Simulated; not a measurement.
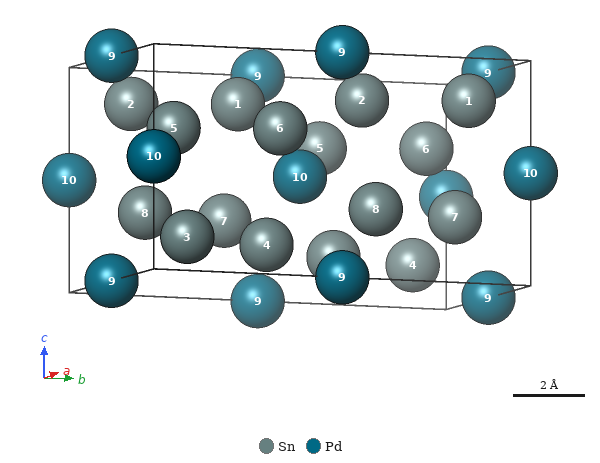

Fig. 1: The structure (spheres-only view of the cell 2 times as large as that of the calculation, set on its symmetry axes, seen at an oblique angle; atoms are numbered from 1 in the order of the input).

**Run report: Sn4Pd, single-point calculation**

Sn4Pd (10 atoms in the cell), computed with DFT PBE, scalar-relativistic, plane waves, PAW, no spin polarisation.

The structure derives from an entry of the Crystallography Open Database. Figures and captions count atoms from 1; the log counts them from 0 in places.

**The input**
```yaml
crystal:
  lattice:
    - [3.22085, -5.7226, 0.0]
    - [3.22085, 5.7226, 0.0]
    - [0.0, 0.0, 6.3886]
  atoms:
    - { symbol: Sn, position: [0.95792, 0.70454, 0.8301] }
    - { symbol: Sn, position: [0.04208, 0.29546, 0.8301] }
    - { symbol: Sn, position: [0.70454, 0.95792, 0.1699] }
    - { symbol: Sn, position: [0.29546, 0.04208, 0.1699] }
    - { symbol: Sn, position: [0.54208, 0.79546, 0.6699] }
    - { symbol: Sn, position: [0.45792, 0.20454, 0.6699] }
    - { symbol: Sn, position: [0.79546, 0.54208, 0.3301] }
    - { symbol: Sn, position: [0.20454, 0.45792, 0.3301] }
    - { symbol: Pd, position: [0.5, 0.5, 0.0] }
    - { symbol: Pd, position: [0.0, 0.0, 0.5] }
basis:
  ecutwfc: 420
kpoints:
  mp_grid: { grid: [4, 4, 4] }
hamiltonian:
  xc: pbe
scf:
  occupations: { method: gaussian, width: 0.1 }
output:
  forces: true
  stress: true
  eigenvalues: true
```

Run on 2 threads of Arm Neoverse V1, 24 GiB of memory available, shared host.

Command:
```bash
dft run input.yaml --threads 2 --pin off --max-ram 5120MiB --backend cpu --events-out ev --progress --plain --runs-dir out
```

**What the program printed**
```
Engine: dft, aarch64-unknown-linux-gnu
Pseudopotentials: kind: paw
Pseudopotential: Sn, paw, valence charge 14, recommended cutoff 420 eV (normal), Sn.paw
Pseudopotential: Pd, paw, valence charge 18, recommended cutoff 420 eV (normal), Pd.paw
Functional definition: PBE
  parameter kappa = 0.804
  parameter beta = 0.06672455060314922
  exchange = pbe_x(kappa = kappa, mu = beta*pi^2/3)
  correlation = pbe_c(beta = beta)
Crystal: 10 atoms, lattice volume = 235.505 Å³
Basis set: ecut = 420 eV, 4601 PW (Γ), exchange–correlation on 90×90×90 points (8 copies of the dense FFT grid, shifted against one another)
Bands: 89, of which v1, the nominal top of the filled ones, is band 74 counted from 1 (73 counted from 0)
Symmetry: 8 space group operations
Space group: Ccce (ITA 68), of the structure as read, at distance tolerance 6.2e-5 Å
k-points: 21 of 64
Non-local potential: Sn, projectors of the file, l = 0: 2, l = 1: 2, l = 2: 2, l = 3: 2
Non-local potential: Pd, projectors of the file, l = 0: 2, l = 1: 2, l = 2: 2, l = 3: 1
PAW form: soft (Blöchl's): semilocal exchange-correlation on the pseudo side does not see the compensation charge
PAW one-centre angular grid: Sn, 590 points (default); XC on 64 Gauss nodes
PAW one-centre angular grid: Pd, 590 points (default); XC on 64 Gauss nodes
Initial density: superposition of atomic densities (neutral atoms: chi_scale 0, normalization atom), corrected by the library's trained network
Initial wavefunctions: pseudopotential atomic-orbital guess
Functional: x = pbe(κ = 0.804, μ = 0.2195149727645171), c = pbe(β = 0.06672455060314922)
SCF iter   1: F=—  HF=-62141.597316 eV  |F-HF|=—  |Δ(HF+E_count)|=         —  Δρ=1.99e-3  dr2=7.55e-3  ethr=1.77e-3  ⟨swp⟩=6.2  Hψ=7437  notcnv=0  defer=25
preconditioner: auto → Kerker (q_TF=auto, 2.525 Å⁻¹)  [metal: Δε(μ)=0.012 eV  Ē_g=17.818 eV  σ=0.100 eV  W_gap=0.07  n_scr=70 (ndim 8)  ℏωp=27.8 eV  f_vac=0.000  D(μ)=4.87/eV (n_scr^D=24)]
SCF iter   2: F=—  HF=-62141.598582 eV  |F-HF|=—  |Δ(HF+E_count)|=   1.27e-3  Δρ=1.23e-3  dr2=3.23e-3  ethr=5.10e-6  ⟨swp⟩=2.8  Hψ=3621  notcnv=0  defer=33
SCF iter   3: F=—  HF=-62141.598871 eV  |F-HF|=—  |Δ(HF+E_count)|=   2.90e-4  Δρ=1.67e-4  dr2=7.65e-5  ethr=2.18e-6  ⟨swp⟩=2.0  Hψ=2267  notcnv=0  defer=33
SCF iter   4: F=—  HF=-62141.598771 eV  |F-HF|=—  |Δ(HF+E_count)|=   1.01e-4  Δρ=6.90e-5  dr2=9.79e-6  ethr=5.17e-8  ⟨swp⟩=2.0  Hψ=3108  notcnv=0  defer=33
SCF iter   5: F=—  HF=-62141.598773 eV  |F-HF|=—  |Δ(HF+E_count)|=   2.09e-6  Δρ=2.05e-5  dr2=1.24e-6  ethr=6.61e-9  ⟨swp⟩=2.0  Hψ=2218  notcnv=0  defer=33
SCF iter   6: F=—  HF=-62141.598773 eV  |F-HF|=—  |Δ(HF+E_count)|=   1.45e-7  Δρ=6.95e-6  dr2=1.77e-7  ethr=8.38e-10  ⟨swp⟩=3.0  Hψ=3300  notcnv=0  defer=33
SCF iter   7: F=-62141.598773 eV  HF=-62141.598773 eV  |F-HF|=2.40e-9  |Δ(HF+E_count)|=   2.96e-8  Δρ=2.21e-6  dr2=1.63e-8  ethr=6.76e-11  ⟨swp⟩=10.0  Hψ=7878  notcnv=0
SCF 1 converged in 7 iterations: F = -62141.598773 eV  dr2 = 1.63e-8
  greatest PAW one-centre occupation: 0.999 electrons in one spin orbital (limit 2), on the Pd atom at site 9 (counted from 0), in its partial waves of l = 0
SCF converged after 7 iterations
Free energy (F): -62141.598773 eV
Harris-Foulkes:  -62141.598773 eV  (|F-HF|=2.40e-9)
Internal energy: -62141.574303 eV  (E = F + TS)
E sigma→0 (E₀):  -62141.586538 eV
Entropy (-TS):   -0.024470 eV (-2.447 meV/atom)
Fermi energy:    12.761028 eV
--- Per-component energies (eV) ---
  E_band       = -1012.404769
  E_kinetic    = 2528.021883
  E_local      = -11883.193942  (includes V_loc(G=0)·N_el)
  E_nonlocal   = 174.225103
  E_hartree    = 6434.668319
  E_xc         = -3402.614492
  E_vxc        = -1198.186108  (∫ρ·V_xc dr)
  E_paw        = -40591.980005  (= ΣΔE_a)
  E_vpaw       = -3502.605350  (= ΣTr[D̂ρ^β])
  E_aug_tail   = 0.000396  (compensation charges beyond the density's cutoff)
  E_ewald      = -15400.701565
  E_smearing   = -0.024470  (= −TS)
  E_closure    = 0.000000  (closes the sum)
  Σ components = -62141.598773   (vs F -62141.598773, Δ=0.00e0)
--- Forces (eV/Å), atoms counted from 1 ---
  atom   1  Sn     0.05495560    -0.03945387     0.01693399
  atom   2  Sn    -0.05495560     0.03945387     0.01693399
  atom   3  Sn     0.05495560     0.03945387    -0.01693399
  atom   4  Sn    -0.05495560    -0.03945387    -0.01693399
  atom   5  Sn    -0.05495560     0.03945387    -0.01693399
  atom   6  Sn     0.05495560    -0.03945387    -0.01693399
  atom   7  Sn    -0.05495560    -0.03945387     0.01693399
  atom   8  Sn     0.05495560     0.03945387     0.01693399
  atom   9  Pd     0.00000000     0.00000000    -0.00000000
  atom  10  Pd     0.00000000     0.00000000     0.00000000
  max |Σ_I F_I| component: 2.78e-17 eV/Å
--- Stress (GPa, compression-positive) ---
        3.504980       0.000000       0.000000
        0.000000       4.096849       0.000000
        0.000000       0.000000       4.271342
  P = ⅓ Tr σ = 3.9577 GPa (39.577 kbar)
--- Band table (eV; the first three rows and the last of 21) ---
  k-point 0: bands = ["-72.3899", "-72.3899", "-38.1663", "-38.1660", "-38.1611", "-38.1608", "-38.0652", "-38.0650", "-8.9057", "-8.9001", "-8.8838", "-8.8516", "-8.8392", "-8.8383", "-8.8358", "-8.8243", "-8.8200", "-8.8104", "-8.8031", "-8.8000", "-8.7800", "-8.7739", "-8.7715", "-8.7603", "-8.7572", "-8.7565", "-8.7500", "-8.7410", "-8.7344", "-8.7338", "-8.7199", "-8.7168", "-8.7039", "-8.7017", "-8.6884", "-8.6767", "-8.6760", "-8.6707", "-8.6674", "-8.6645", "-8.6645", "-8.6637", "-8.6436", "-8.6368", "-8.6291", "-8.6145", "-8.5987", "-8.5866", "1.4796", "4.7194", "5.2569", "5.4448", "5.4762", "5.7562", "6.4848", "7.1427", "7.2775", "7.8928", "7.9203", "8.4715", "8.4729", "9.0414", "9.1399", "9.2328", "9.4698", "9.7519", "10.1087", "10.1294", "10.4516", "10.4739", "10.7204", "10.7292", "11.8650", "12.2548", "12.4606", "12.4727", "12.7670", "13.0140", "13.7043", "16.0997", "16.5395", "17.2764", "17.6695", "17.8494", "17.9565", "18.7174", "18.8165", "18.9984", "19.2108"]
  k-point 1: bands = ["-72.3899", "-72.3899", "-38.1663", "-38.1661", "-38.1611", "-38.1609", "-38.0652", "-38.0651", "-8.9058", "-8.9015", "-8.8756", "-8.8527", "-8.8518", "-8.8448", "-8.8342", "-8.8331", "-8.8250", "-8.8121", "-8.8059", "-8.7859", "-8.7784", "-8.7733", "-8.7659", "-8.7616", "-8.7522", "-8.7496", "-8.7444", "-8.7413", "-8.7376", "-8.7318", "-8.7227", "-8.7127", "-8.7033", "-8.7006", "-8.6952", "-8.6903", "-8.6875", "-8.6732", "-8.6721", "-8.6575", "-8.6519", "-8.6478", "-8.6471", "-8.6327", "-8.6318", "-8.6151", "-8.5971", "-8.5898", "1.7205", "3.5679", "5.5599", "5.6584", "5.9021", "6.0829", "6.2724", "6.8067", "7.5106", "7.8148", "8.3847", "8.5721", "8.6898", "8.7679", "9.0961", "9.2298", "9.5124", "9.7108", "9.7626", "9.8943", "10.1600", "10.2383", "10.2954", "10.3363", "10.9144", "13.0993", "13.3371", "13.5238", "13.6689", "14.6230", "14.6281", "15.5306", "16.3594", "16.5968", "17.1046", "17.6979", "17.8311", "17.9504", "18.2467", "18.3153", "18.8757"]
  k-point 2: bands = ["-72.3899", "-72.3899", "-38.1662", "-38.1662", "-38.1610", "-38.1610", "-38.0651", "-38.0651", "-8.9044", "-8.9044", "-8.8575", "-8.8575", "-8.8566", "-8.8566", "-8.8397", "-8.8397", "-8.8230", "-8.8230", "-8.7916", "-8.7916", "-8.7750", "-8.7750", "-8.7618", "-8.7618", "-8.7448", "-8.7448", "-8.7442", "-8.7442", "-8.7334", "-8.7334", "-8.7131", "-8.7131", "-8.7100", "-8.7100", "-8.6955", "-8.6955", "-8.6803", "-8.6803", "-8.6650", "-8.6650", "-8.6421", "-8.6421", "-8.6357", "-8.6357", "-8.6294", "-8.6294", "-8.5929", "-8.5929", "2.4337", "2.4337", "5.8740", "5.8740", "6.1049", "6.1049", "6.2988", "6.2988", "7.9135", "7.9135", "8.1815", "8.1815", "8.8401", "8.8401", "9.4766", "9.4766", "9.5161", "9.5161", "9.7232", "9.7232", "9.7314", "9.7314", "10.2008", "10.2008", "11.6614", "11.6614", "15.3115", "15.3115", "15.5364", "15.5364", "15.8020", "15.8020", "15.9963", "15.9963", "16.4065", "16.4065", "16.8273", "16.8273", "17.3078", "17.3078", "19.0885"]
  k-point 20: bands = ["-72.3899", "-72.3899", "-38.1662", "-38.1662", "-38.1610", "-38.1610", "-38.0651", "-38.0651", "-8.8907", "-8.8907", "-8.8647", "-8.8647", "-8.8312", "-8.8312", "-8.8117", "-8.8117", "-8.8114", "-8.8114", "-8.7855", "-8.7855", "-8.7854", "-8.7854", "-8.7721", "-8.7721", "-8.7527", "-8.7527", "-8.7505", "-8.7505", "-8.7260", "-8.7260", "-8.7256", "-8.7256", "-8.7150", "-8.7150", "-8.6844", "-8.6844", "-8.6808", "-8.6808", "-8.6649", "-8.6649", "-8.6593", "-8.6593", "-8.6377", "-8.6377", "-8.6335", "-8.6335", "-8.6137", "-8.6137", "3.4224", "3.4224", "3.7428", "3.7428", "5.3297", "5.3297", "6.8156", "6.8156", "8.0880", "8.0880", "8.7764", "8.7764", "8.9666", "8.9666", "9.0561", "9.0561", "9.4096", "9.4096", "10.8441", "10.8441", "11.5657", "11.5657", "11.9022", "11.9022", "12.5496", "12.5496", "13.2583", "13.2583", "13.7292", "13.7292", "14.2757", "14.2757", "14.9526", "14.9526", "15.1905", "15.1905", "16.5969", "16.5969", "17.8883", "17.8883", "17.9476"]
```

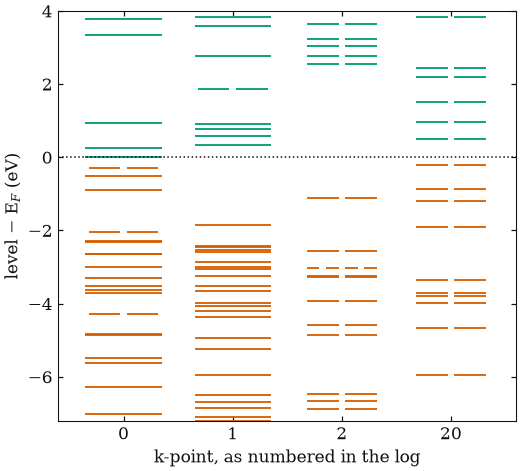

Fig. 2: Kohn–Sham levels near the Fermi level (dotted) at the few k-points that the log prints; levels within 0.02 eV of each other stand side by side. The system is metallic on the full mesh.

**Summary**

```json
{"quantity": "outcome", "value": "converged"}
{"quantity": "space group (tolerance 0.01 Å)", "value": "Ccce (68)"}
{"quantity": "electrons treated", "value": "148"}
{"quantity": "free energy", "value": "−62141.5988 eV"}
{"quantity": "Fermi energy", "value": "12.761 eV"}
{"quantity": "gap on the k-point mesh", "value": "none (metallic)"}
{"quantity": "pressure", "value": "3.96 GPa"}
{"quantity": "largest force (length of the vector)", "value": "0.070 eV/Å"}
{"quantity": "wall time", "value": "12 s (CPU time 24 s)"}
{"quantity": "peak memory", "value": "0.73 GiB"}
```
